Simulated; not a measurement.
**InSb: density, localisation and related maps**

Input

```
crystal:
  lattice:
    - [0.0, 3.171311014, 3.171311014]
    - [3.171311014, 0.0, 3.171311014]
    - [3.171311014, 3.171311014, 0.0]
  atoms:
    - { symbol: In, position: [0.0, 0.0, 0.0] }
    - { symbol: Sb, position: [0.75, 0.75, 0.75] }
basis:
  ecutwfc: 420
kpoints:
  mp_grid: { grid: [12, 12, 12] }
hamiltonian:
  xc: lda
  pseudopotentials: { kind: paw, paw: { folder: soft_1 } }
scf:
  occupations: { method: gaussian, width: 0.15 }
output:
  forces: true
  stress: true
  eigenvalues: true
  write_density: true
  write_potential: true
  elf: true
  volumetric_format: npy
```

Launched as:

```sh
dft run input.yaml --threads 1 --pin off --max-ram 2048MiB --backend cpu --events-out ev --progress --plain --runs-dir out
```

Below, planes, directions and counts refer to the conventional cell (a = 6.34 Å, b = 6.34 Å, c = 6.34 Å, α = 90.00°, β = 90.00°, γ = 90.00°).

Space group F-43m; changed on purpose from its base cell (mode 6 frozen in at +0.000 Å, equal normal strain along x, y and z -0.0167); computed pressure about 3 GPa in this cell; PAW files of the earlier set (soft_1).

These are results of an electronic-structure code, DFT LDA, scalar-relativistic, plane waves, PAW, not measurements.

The density is the valence pseudo-density of a PAW calculation; it isn't the true density close to the nuclei.

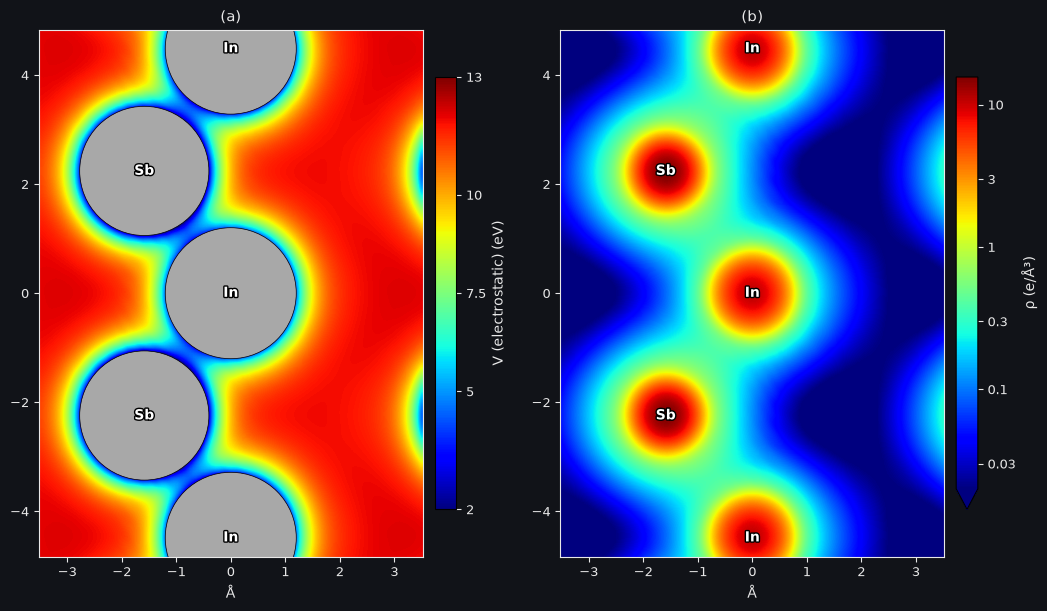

Figure 1. (a) electrostatic potential (local pseudopotential plus Hartree) felt by an electron; (b) valence charge density (pseudo) on the (011) plane of the conventional cell. Grey discs cover the atomic cores in the potential map.

Question: What does the map show?

Answer:
- The plane passes through In and Sb nuclei.
- In–Sb (2.75 Å): ρ is about 0.39 e/Å³ halfway.
- Between the atoms the lowest density in this plane is 0.01 e/Å³.
- Outside the cores the potential energy rises away from the atoms and is highest about 2.7 Å from the nearest atoms; its zero is arbitrary.

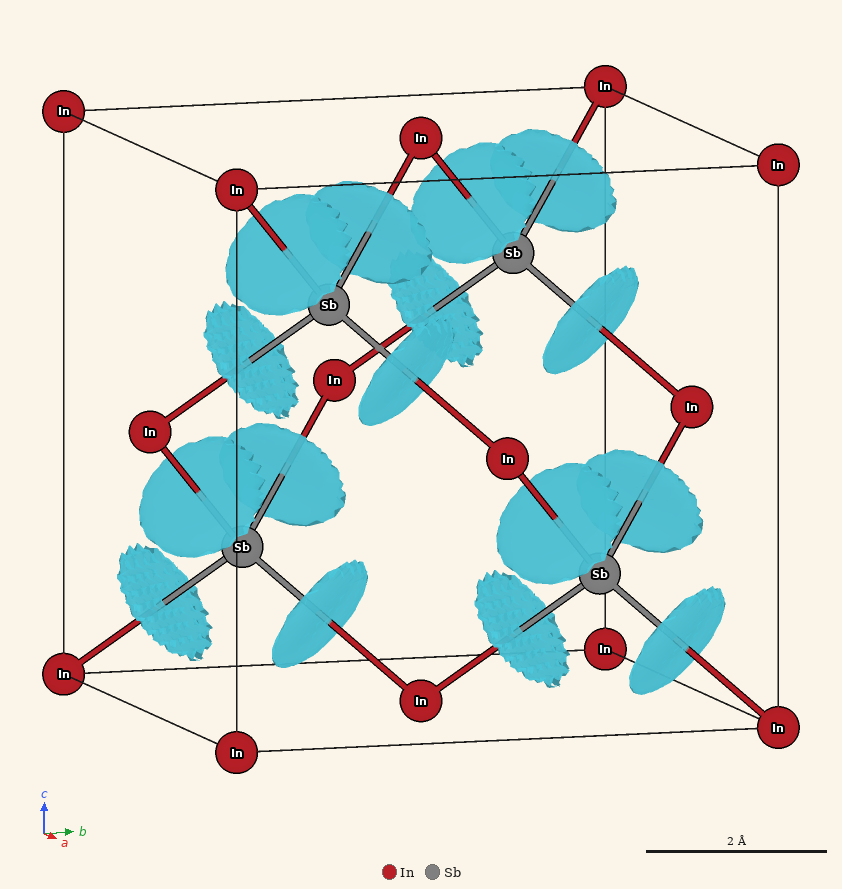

Figure 2. Isosurface of the ELF at 0.6 (cyan), seen at an oblique angle. Only the valence region is drawn (cores and ρ < 0.01 e/Å³ removed). Sticks mark near contacts.

Question: What do the ELF domains correspond to?

Answer: The surface consists of 16 regions between bonded In–Sb atoms, counted in one cell of 8 atoms. Regions shared between cells count once. Along the contacts the grid gives the following. In–Sb (2.75 Å): the ELF peaks at about 0.65 between the atoms.

Question: Does the calculation make it a metal, or give it a gap?

Answer: It is gapless in this calculation (a metal or semimetal).

Run time: the LDA single point behind this (2 atoms in its input) took 10 s on one thread of Arm Neoverse V1, with a peak memory of 0.36 GiB. The host was shared, and the program was a development build.
